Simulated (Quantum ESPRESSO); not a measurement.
## K2Se: deformation potentials from strained cells

Aim: how do the band edges of K2Se move and split under small strains? The cell was relaxed beforehand at this level; its volume lies 10.2 % under that of the starting entry.

Calculated with Quantum ESPRESSO 7.5; DFT LDA, scalar-relativistic, plane waves, GBRV ultrasoft pseudopotentials.

### 1. Set-up

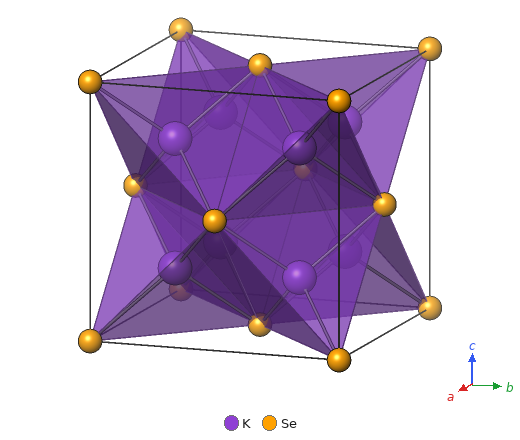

The starting structure, seen slightly off an axis (potassium purple, selenium orange). This picture shows the conventional cell, with its axes. Some periodic images of atoms are drawn too.

### 2. Ground state

The self-consistent density of the unstrained cell, on which its band runs build.

File scf.in:

```
 &control
    calculation='scf',
    prefix='x',
    outdir='./tmp',
    pseudo_dir='./pseudo',
    tprnfor=.true.,
    tstress=.true.,
 /
 &system
    ibrav=0,
    nat=3,
    ntyp=2,
    ecutwfc=40.0,
    ecutrho=240.0,
    occupations='fixed',
    nbnd=14,
 /
 &electrons
    conv_thr=1.0d-12,
    mixing_beta=0.7,
    electron_maxstep=100,
 /
ATOMIC_SPECIES
 K      39.0983  K.upf
 Se     78.9710  Se.upf
CELL_PARAMETERS angstrom
     0.000000000    3.703401391    3.703401391
     3.703401391    0.000000000    3.703401391
     3.703401391    3.703401391    0.000000000
ATOMIC_POSITIONS crystal
 K      0.250000000   0.250000000   0.250000000
 K      0.750000000   0.750000000   0.750000000
 Se     0.000000000   0.000000000   0.000000000
K_POINTS automatic
 6 6 6 0 0 0
```

Run with:

```bash
$ OMP_NUM_THREADS=1 mpirun -n 4 pw.x -nk 4 -in scf.in > scf.out
```

What it wrote:

```text
Program PWSCF v.7.5

     This program is part of the open-source Quantum ESPRESSO suite
     for quantum simulation of materials; please cite
         "P. Giannozzi et al., J. Phys.:Condens. Matter 21 395502 (2009);
         "P. Giannozzi et al., J. Phys.:Condens. Matter 29 465901 (2017);
         "P. Giannozzi et al., J. Chem. Phys. 152 154105 (2020);
     in publications or presentations arising from this work. More details at

     Message from routine setup:
[...]
Total force =     0.000000     Total SCF correction =     0.000000

     Computing stress (Cartesian axis) and pressure

          total   stress  (Ry/bohr**3)                   (kbar)     P=       -4.02
[...]
0.00000000  -0.00002733   0.00000000            0.00       -4.02        0.00
   0.00000000   0.00000000  -0.00002733            0.00        0.00       -4.02

     Writing all to output data dir ./tmp/x.save/ :
     XML data file, charge density, pseudopotentials, collected wavefunctions

   JOB DONE.
[key lines of the parts left out:]
!    total energy              =    -157.36225845 Ry
convergence has been achieved in  19 iterations
```

The job ended after 13 s (4 MPI ranks of Arm Neoverse V2, shared host; peak memory 0.1 GiB).

This step gave:

* free energy: -2141.0226 eV
* energy per atom: -713.6742 eV
* volume per atom: 33.86 Å³
* pressure: -0.4020 GPa
* gap on the ground-state mesh: 2.110 eV

At this level the gap is 2.11 eV on the k-mesh of the self-consistent run, which can miss the band edges.

### 3. Curvature at the band edges

Central differences along 13 directions give the curvature at each extremum. Two step lengths are used, which the caption names.

File bands.in:

```
 &control
  verbosity = 'high'
    calculation='bands',
    prefix='x',
    outdir='./tmp',
    pseudo_dir='./pseudo',
 /
 &system
  nbnd = 21
    ibrav=0,
    nat=3,
    ntyp=2,
    ecutwfc=40.0,
    ecutrho=240.0,
    occupations='fixed',
 /
 &electrons
  diago_full_acc = .true.
  diago_thr_init = 1.0d-9
    conv_thr=1.0d-12,
    mixing_beta=0.7,
    electron_maxstep=100,
 /
ATOMIC_SPECIES
 K      39.0983  K.upf
 Se     78.9710  Se.upf
CELL_PARAMETERS angstrom
     0.000000000    3.703401391    3.703401391
     3.703401391    0.000000000    3.703401391
     3.703401391    3.703401391    0.000000000
ATOMIC_POSITIONS crystal
 K      0.250000000   0.250000000   0.250000000
 K      0.750000000   0.750000000   0.750000000
 Se     0.000000000   0.000000000   0.000000000
K_POINTS crystal
 106
   0.000000000  0.000000000  0.000000000 1
   0.000000000  0.004715317  0.004715317 1
   0.004715317  0.000000000  0.004715317 1
   0.004715317  0.004715317  0.000000000 1
   0.003334233  0.003334233  0.006668465 1
  -0.003334233  0.003334233  0.000000000 1
   0.003334233  0.006668465  0.003334233 1
  -0.003334233  0.000000000  0.003334233 1
      [... 98 more points cut here ...]
```

Run with:

```bash
$ OMP_NUM_THREADS=1 mpirun -n 4 pw.x -nk 4 -in bands.in > bands.out
```

What it wrote:

```text
[banner, memory and clock lines left out]
Program PWSCF v.7.5

     Atomic positions and unit cell read from directory:
     ./tmp/x.save/

     Message from routine setup:
     using ibrav=0 with symmetry is DISCOURAGED, use correct ibrav instead

     G-vector sticks info

     bravais-lattice index     =            0
     lattice parameter (alat)  =       9.8973  a.u.
     unit-cell volume          =     685.5339 (a.u.)^3
     number of atoms/cell      =            3
     number of atomic types    =            2
     number of electrons       =        24.00
[...]
10.2522  10.2522  10.8178  10.8193  10.8193

          k = 0.0000 0.0067-0.0000 (  2891 PWs)   bands (ev):

[...]
10.2522  10.2522  10.8178  10.8193  10.8193

          k =-0.0000 0.0000 0.0067 (  2891 PWs)   bands (ev):

[...]
10.2522  10.2522  10.8178  10.8193  10.8193

     [... levels at further points cut ...]
          k =-0.6686-0.0385-0.0385 (  2925 PWs)   bands (ev):

   -26.0484 -26.0188 -10.1645  -9.9574  -9.9564  -9.5909  -9.5902  -9.5571
    -7.1113   1.8229   2.7275   2.7422   5.9424   7.6903   9.0361   9.4675
     9.9990  10.0678  10.4796  10.6765  10.7577

     XML data file, pseudopotentials, collected wavefunctions
```

Run time: 55 s. Hardware: 4 MPI ranks; peak memory 0.09 GiB; 3.6 min of CPU time.

Numbers from this step:

```
gap                             : 2.11 eV
least direct gap at the extrema : 2.359 eV
```

Principal masses from central differences at 0.008 and 0.03 1/Å; none where several bands meet, where no mass tensor could be fitted or where the gap at the point is too small for a parabola; 0.04 and 0.08 1/Å away from Γ, extrapolated to zero step, since the plane-wave count jumps with k. Band extrema:

```
      band  point  k1   k2   k3  valleys in the zone  degeneracy  E - E_VBM (eV)  direct gap there (eV)  m1 (m_e)  m2 (m_e)  m3 (m_e)  DOS mass of one valley (m_e)  conductivity mass (m_e)  non-parabolicity (1/eV)
conduction      Γ   0    0    0                    1           1            2.11                  2.359     0.301     0.301     0.301                         0.301                    0.301                        -
   valence      X   0  0.5  0.5                    3           2               0                  3.173         -         -         -                             -                        -                        -
```

The refined gap is 2.110 eV, within a few meV of the value on the ground-state mesh.

### 4. Ground state of the strained cell: uniform, +1 %

Uniform scaling of the cell gives the volume potentials and the stiffness against it.

The cell differs from the one that the last finished run ended in (a 5.237 → 5.290 Å, b 5.237 → 5.290 Å, c 5.237 → 5.290 Å).

Changes to scf.in since step 2:

```diff
@@ -18,3 +18,3 @@
  &electrons
-    conv_thr=1.0d-12,
+    conv_thr=1.0d-10,
     mixing_beta=0.7,
@@ -26,5 +26,5 @@
 CELL_PARAMETERS angstrom
-     0.000000000    3.703401391    3.703401391
-     3.703401391    0.000000000    3.703401391
-     3.703401391    3.703401391    0.000000000
+     0.000000000    3.740435405    3.740435405
+     3.740435405    0.000000000    3.740435405
+     3.740435405    3.740435405    0.000000000
 ATOMIC_POSITIONS crystal
@@ -34,2 +34,2 @@
 K_POINTS automatic
- 6 6 6 0 0 0
+ 4 4 4 0 0 0
```

Run with:

```bash
$ OMP_NUM_THREADS=1 mpirun -n 4 pw.x -nk 4 -in scf.in > scf.out
```

What it wrote:

```text
[banner, memory and clock lines left out]
Program PWSCF v.7.5

     Message from routine setup:
     using ibrav=0 with symmetry is DISCOURAGED, use correct ibrav instead

     G-vector sticks info

     bravais-lattice index     =            0
     lattice parameter (alat)  =       9.9962  a.u.
     unit-cell volume          =     706.3063 (a.u.)^3
     number of atoms/cell      =            3
     number of atomic types    =            2
     number of electrons       =        24.00
[...]
atom    3 type  2   force =     0.00000000   -0.00000000   -0.00000000

     Total force =     0.000000     Total SCF correction =     0.000000

     Computing stress (Cartesian axis) and pressure

          total   stress  (Ry/bohr**3)                   (kbar)     P=      -10.14
[...]
-0.00000000  -0.00006891  -0.00000000           -0.00      -10.14       -0.00
   0.00000000  -0.00000000  -0.00006891            0.00       -0.00      -10.14

     XML data file, charge density, pseudopotentials, collected wavefunctions
[key lines of the parts left out:]
!    total energy              =    -157.36226757 Ry
convergence has been achieved in  19 iterations
```

Run time: 8.6 s. Hardware: 4 MPI ranks; peak memory 0.21 GiB; 34 s of CPU time.

A gap read on the k-mesh alone can miss the band edges.

### 5. Strained cell: uniform, +1 %

The levels at the band extrema in this cell.

File bands.in:

```
 &control
  verbosity = 'high'
    calculation='bands',
    prefix='x',
    outdir='./tmp',
    pseudo_dir='./pseudo',
 /
 &system
  nbnd = 19
    ibrav=0,
    nat=3,
    ntyp=2,
    ecutwfc=40.0,
    ecutrho=240.0,
    occupations='fixed',
 /
 &electrons
  diago_full_acc = .true.
  diago_thr_init = 1.0d-9
    conv_thr=1.0d-10,
    mixing_beta=0.7,
    electron_maxstep=100,
 /
ATOMIC_SPECIES
 K      39.0983  K.upf
 Se     78.9710  Se.upf
CELL_PARAMETERS angstrom
     0.000000000    3.740435405    3.740435405
     3.740435405    0.000000000    3.740435405
     3.740435405    3.740435405    0.000000000
ATOMIC_POSITIONS crystal
 K      0.250000000   0.250000000   0.250000000
 K      0.750000000   0.750000000   0.750000000
 Se     0.000000000   0.000000000   0.000000000
K_POINTS crystal
 4
   0.000000000  0.000000000  0.000000000 1
   0.000000000  0.500000000  0.500000000 1
   0.500000000  0.000000000  0.500000000 1
   0.500000000  0.500000000  0.000000000 1
```

Run with:

```bash
$ OMP_NUM_THREADS=1 mpirun -n 4 pw.x -nk 4 -in bands.in > bands.out
```

What it wrote:

```text
[banner, memory and clock lines left out]
Program PWSCF v.7.5

     Atomic positions and unit cell read from directory:
     ./tmp/x.save/

     Message from routine setup:
     using ibrav=0 with symmetry is DISCOURAGED, use correct ibrav instead

     G-vector sticks info

     bravais-lattice index     =            0
     lattice parameter (alat)  =       9.9962  a.u.
     unit-cell volume          =     706.3063 (a.u.)^3
     number of atoms/cell      =            3
     number of atomic types    =            2
     number of electrons       =        24.00
[...]
9.9492   9.9492  10.4670

          k = 0.7071 0.0000 0.0000 (  3026 PWs)   bands (ev):

   -26.3013 -26.2747 -10.3736 -10.1894 -10.1894  -9.8503  -9.8503  -9.8196
[...]
9.7818   9.7818  10.0409

          k = 0.0000 0.7071 0.0000 (  3026 PWs)   bands (ev):

[...]
9.7818   9.7818  10.0409

          k = 0.0000 0.0000 0.7071 (  3026 PWs)   bands (ev):

   -26.3013 -26.2747 -10.3736 -10.1894 -10.1894  -9.8503  -9.8503  -9.8196
    -7.3239   1.6406   2.5383   2.5383   5.7187   7.4047   8.8170   9.2635
     9.7818   9.7818  10.0409

     XML data file, pseudopotentials, collected wavefunctions
```

Run time: 3.5 s. Hardware: 4 MPI ranks; peak memory 0.21 GiB; 14 s of CPU time.

From the highest filled level of the list; bands 1 to 12 are filled. Levels at the listed points:

```
 k1   k2   k3  band 10 (eV)  band 11 (eV)  band 12 (eV)  band 13 (eV)  band 14 (eV)  band 15 (eV)
  0    0    0       -0.2158       -0.2158       -0.2158         2.048         5.159         5.159
  0  0.5  0.5       -0.8977             0             0          3.18         4.866         6.279
0.5    0  0.5       -0.8977             0             0          3.18         4.866         6.279
0.5  0.5    0       -0.8977             0             0          3.18         4.866         6.279
```

### 6. Ground state of the strained cell: uniform, -1 %

The opposite sign, so that central differences cancel the even orders.

The cell differs from the one that the last finished run ended in (a 5.290 → 5.185 Å, b 5.290 → 5.185 Å, c 5.290 → 5.185 Å).

Changes to scf.in since step 4:

```diff
@@ -26,5 +26,5 @@
 CELL_PARAMETERS angstrom
-     0.000000000    3.740435405    3.740435405
-     3.740435405    0.000000000    3.740435405
-     3.740435405    3.740435405    0.000000000
+     0.000000000    3.666367377    3.666367377
+     3.666367377    0.000000000    3.666367377
+     3.666367377    3.666367377    0.000000000
 ATOMIC_POSITIONS crystal
```

Run with:

```bash
$ OMP_NUM_THREADS=1 mpirun -n 4 pw.x -nk 4 -in scf.in > scf.out
```

What it wrote:

```text
[banner, memory and clock lines left out]
Program PWSCF v.7.5

     Message from routine setup:
     using ibrav=0 with symmetry is DISCOURAGED, use correct ibrav instead

     G-vector sticks info

     bravais-lattice index     =            0
     lattice parameter (alat)  =       9.7983  a.u.
     unit-cell volume          =     665.1729 (a.u.)^3
     number of atoms/cell      =            3
     number of atomic types    =            2
     number of electrons       =        24.00
[...]
atom    3 type  2   force =     0.00000000    0.00000000    0.00000000

     Total force =     0.000000     Total SCF correction =     0.000000

     Computing stress (Cartesian axis) and pressure

          total   stress  (Ry/bohr**3)                   (kbar)     P=        2.96
[...]
0.00000000   0.00002010   0.00000000            0.00        2.96        0.00
   0.00000000   0.00000000   0.00002010            0.00        0.00        2.96

     XML data file, charge density, pseudopotentials, collected wavefunctions
[key lines of the parts left out:]
!    total energy              =    -157.36114871 Ry
convergence has been achieved in  20 iterations
```

The job ended after 6.5 s (4 MPI ranks; peak memory 0.21 GiB).

The run ends at a pressure of 0.30 GPa.

### 7. Strained cell: uniform, -1 %

Changes to bands.in since step 5:

```diff
@@ -27,5 +27,5 @@
 CELL_PARAMETERS angstrom
-     0.000000000    3.740435405    3.740435405
-     3.740435405    0.000000000    3.740435405
-     3.740435405    3.740435405    0.000000000
+     0.000000000    3.666367377    3.666367377
+     3.666367377    0.000000000    3.666367377
+     3.666367377    3.666367377    0.000000000
 ATOMIC_POSITIONS crystal
```

Run with:

```bash
$ OMP_NUM_THREADS=1 mpirun -n 4 pw.x -nk 4 -in bands.in > bands.out
```

What it wrote:

```text
[banner, memory and clock lines left out]
Program PWSCF v.7.5

     Atomic positions and unit cell read from directory:
     ./tmp/x.save/

     Message from routine setup:
     using ibrav=0 with symmetry is DISCOURAGED, use correct ibrav instead

     G-vector sticks info

     bravais-lattice index     =            0
     lattice parameter (alat)  =       9.7983  a.u.
     unit-cell volume          =     665.1729 (a.u.)^3
     number of atoms/cell      =            3
     number of atomic types    =            2
     number of electrons       =        24.00
[...]
10.5687  10.5687  11.1869

          k = 0.7071 0.0000 0.0000 (  2874 PWs)   bands (ev):

   -25.7882 -25.7545  -9.9631  -9.7237  -9.7237  -9.3171  -9.3171  -9.2805
[...]
10.3630  10.3630  10.8176

          k = 0.0000 0.7071 0.0000 (  2874 PWs)   bands (ev):

[...]
10.3630  10.3630  10.8176

          k = 0.0000 0.0000 0.7071 (  2874 PWs)   bands (ev):

   -25.7882 -25.7545  -9.9631  -9.7237  -9.7237  -9.3171  -9.3171  -9.2805
    -6.8808   1.9876   2.9639   2.9639   6.1246   7.9189   9.2765   9.9991
    10.3630  10.3630  10.8176

     XML data file, pseudopotentials, collected wavefunctions
```

Elapsed: 3.1 s, on 4 MPI ranks; peak memory 0.21 GiB.

From the highest filled level of the list; bands 1 to 12 are filled. Levels at the listed points:

| k1 | k2 | k3 | band 10 (eV) | band 11 (eV) | band 12 (eV) | band 13 (eV) | band 14 (eV) | band 15 (eV) |
| --- | --- | --- | --- | --- | --- | --- | --- | --- |
| 0 | 0 | 0 | -0.286 | -0.286 | -0.286 | 2.171 | 5.139 | 5.139 |
| 0 | 0.5 | 0.5 | -0.9763 | 0 | 0 | 3.161 | 4.955 | 6.313 |
| 0.5 | 0 | 0.5 | -0.9763 | 0 | 0 | 3.161 | 4.955 | 6.313 |
| 0.5 | 0.5 | 0 | -0.9763 | 0 | 0 | 3.161 | 4.955 | 6.313 |

### 8. Ground state of the strained cell: along z, +1 %

A stretch along z lowers the symmetry: it can split degenerate edges and shift valleys on the z axis against those on x and y.

The cell differs from the one that the last finished run ended in (a 5.185 → 5.264 Å, b 5.185 → 5.264 Å, c 5.185 → 5.237 Å, γ 60.0 → 59.7°).

Changes to scf.in since step 6:

```diff
@@ -26,5 +26,5 @@
 CELL_PARAMETERS angstrom
-     0.000000000    3.666367377    3.666367377
-     3.666367377    0.000000000    3.666367377
-     3.666367377    3.666367377    0.000000000
+     0.000000000    3.703401391    3.740435405
+     3.703401391    0.000000000    3.740435405
+     3.703401391    3.703401391    0.000000000
 ATOMIC_POSITIONS crystal
```

Run with:

```bash
$ OMP_NUM_THREADS=1 mpirun -n 4 pw.x -nk 4 -in scf.in > scf.out
```

What it wrote:

```text
[banner, memory and clock lines left out]
Program PWSCF v.7.5

     Message from routine setup:
     using ibrav=0 with symmetry is DISCOURAGED, use correct ibrav instead

     G-vector sticks info

     bravais-lattice index     =            0
     lattice parameter (alat)  =       9.9469  a.u.
     unit-cell volume          =     692.3893 (a.u.)^3
     number of atoms/cell      =            3
     number of atomic types    =            2
     number of electrons       =        24.00
[...]
atom    3 type  2   force =    -0.00000000    0.00000000    0.00000000

     Total force =     0.000000     Total SCF correction =     0.000000

     Computing stress (Cartesian axis) and pressure

          total   stress  (Ry/bohr**3)                   (kbar)     P=       -6.18
[...]
0.00000000  -0.00003738  -0.00000000            0.00       -5.50       -0.00
  -0.00000000  -0.00000000  -0.00005134           -0.00       -0.00       -7.55

     XML data file, charge density, pseudopotentials, collected wavefunctions
[key lines of the parts left out:]
!    total energy              =    -157.36228362 Ry
convergence has been achieved in  24 iterations
```

Elapsed: 13 s, on 4 MPI ranks; peak memory 0.21 GiB; 53 s of CPU time.

The run ends at a pressure of -0.62 GPa.

### 9. Strained cell: along z, +1 %

Changes to bands.in since step 7:

```diff
@@ -27,5 +27,5 @@
 CELL_PARAMETERS angstrom
-     0.000000000    3.666367377    3.666367377
-     3.666367377    0.000000000    3.666367377
-     3.666367377    3.666367377    0.000000000
+     0.000000000    3.703401391    3.740435405
+     3.703401391    0.000000000    3.740435405
+     3.703401391    3.703401391    0.000000000
 ATOMIC_POSITIONS crystal
```

Run with:

```bash
$ OMP_NUM_THREADS=1 mpirun -n 4 pw.x -nk 4 -in bands.in > bands.out
```

What it wrote:

```text
[banner, memory and clock lines left out]
Program PWSCF v.7.5

     Atomic positions and unit cell read from directory:
     ./tmp/x.save/

     Message from routine setup:
     using ibrav=0 with symmetry is DISCOURAGED, use correct ibrav instead

     G-vector sticks info

     bravais-lattice index     =            0
     lattice parameter (alat)  =       9.9469  a.u.
     unit-cell volume          =     692.3893 (a.u.)^3
     number of atoms/cell      =            3
     number of atomic types    =            2
     number of electrons       =        24.00
[...]
10.1914  10.1914  10.6899

          k = 0.7107 0.0000 0.0000 (  2962 PWs)   bands (ev):

   -26.1328 -26.1061 -10.2427 -10.0467 -10.0229  -9.6801  -9.6727  -9.6427
[...]
9.9070   9.9940  10.3134

          k = 0.0000 0.7107 0.0000 (  2962 PWs)   bands (ev):

[...]
9.9070   9.9940  10.3134

          k = 0.0000 0.0000 0.7036 (  2962 PWs)   bands (ev):

   -26.1360 -26.1030 -10.2280 -10.0417 -10.0417  -9.6760  -9.6760  -9.6458
    -7.1779   1.7421   2.6856   2.6856   5.8379   7.5936   8.9498   9.4451
    10.0155  10.0155  10.2484

     XML data file, pseudopotentials, collected wavefunctions
```

Elapsed: 3.4 s, on 4 MPI ranks; peak memory 0.21 GiB.

From the highest filled level of the list; bands 1 to 12 are filled. Levels at the listed points:

```
 k1   k2   k3  band 10 (eV)  band 11 (eV)  band 12 (eV)  band 13 (eV)  band 14 (eV)  band 15 (eV)
  0    0    0       -0.2552       -0.2439       -0.2439         2.079         5.123         5.164
  0  0.5  0.5       -0.9277       -0.0181       -0.0121         3.172         4.876         6.288
0.5    0  0.5       -0.9277       -0.0181       -0.0121         3.172         4.876         6.288
0.5  0.5    0       -0.9435             0             0         3.152         4.908         6.264
```

(Continued in part 2 of 2.)

[Launcher and loader lines and one remark on files are left out of these logs.]

[Logs are printed without paths, hosts, clocks, repeated set-up lines and the standing remarks that a program may print on its own settings, such as how far it seeks lower states.]

[Hosts, paths, dates, database ids (printed as entryN), source tags and the programs' standing remarks are cut or masked in the printed files.]
